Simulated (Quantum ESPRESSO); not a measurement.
# Electron bands of WS₂

Tungstenite (WS₂) in the trigonal space group R3m; a = 3.158 Å and c = 18.490 Å. The plot shows bands calculated in Quantum ESPRESSO with the PBEsol functional and spin–orbit coupling (a plane-wave cutoff of 844 eV). Dots are the computed points. Zero is the top of the valence band.

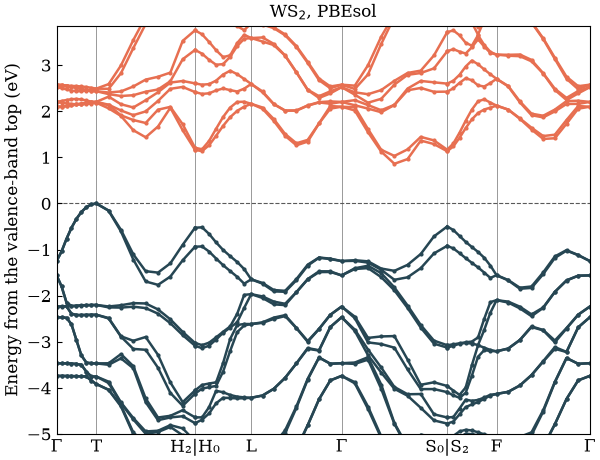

## Questions

1. Where on the path is the highest filled state?
2. Where is the bottom of the conduction band?
3. Is the gap on this path direct, and how large is it?

## Answers

1. At T.
2. Between Γ and S₀ (about 50 % of the way from Γ).
3. Indirect, 0.86 eV; the smallest vertical gap is 1.63 eV.

PBEsol as a rule gives too small a gap, so the measured one is probably larger.

Wall times in the study that this comes from, which may hold more runs than are used here (Quantum ESPRESSO's pw.x, PBEsol, spin-orbit, WS2, 3 atoms, cutoff 62 Ry), all on 4 MPI ranks of Arm Neoverse V1, shared host:

| run | k-mesh | wall time |
| --- | --- | --- |
| SCF | 8×8×8 | 4.1 min |
| bands at fixed density | – | 64 s |

Each time is that of one step. Some steps read the files of earlier runs, which need not all be listed here.

[This study's Quantum ESPRESSO runs used version 7.5.]
